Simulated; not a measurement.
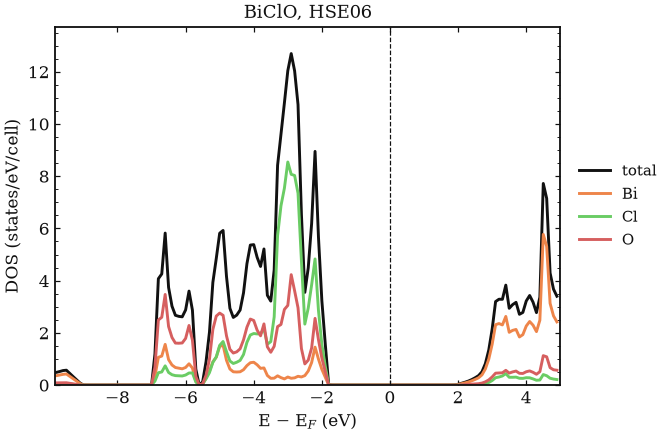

Density of states. Energies are counted from the Fermi level. The partial curves are projected on Löwdin-orthogonalised atomic shells.

The material is BiClO, space group P4/nmm, 6 atoms in the cell.

Computed with an electronic-structure code: DFT HSE06, scalar-relativistic, plane waves, PAW, no spin polarisation, 6×6×2 k mesh, Gaussian smearing of 0.02 eV.

Metal or insulator, going by the density of states?

There is a gap; over the k points computed it is 3.61 eV.

Which states form the band edges?

By projected weight, the top eV of the valence band is Cl (60 %) and O (25 %); the bottom eV of the conduction band is Bi (80 %) and O (15 %).

Where is the tallest peak in the window, and which states make it?

The tallest peak in the window is at −2.9 eV; by projected weight it is Cl (70 %) and O (30 %).

The atoms aren't at rest in this cell (largest force 0.6 eV/Å), so the relaxed material can differ. Spin-orbit coupling is left out, which matters for Bi.

Time and hardware: the HSE06 single point behind this (6 atoms in its input) took 7.8 min (wall time) on 2 threads of Arm Neoverse V2, with a peak memory of 2.7 GiB. The host was shared, and the program was a development build.
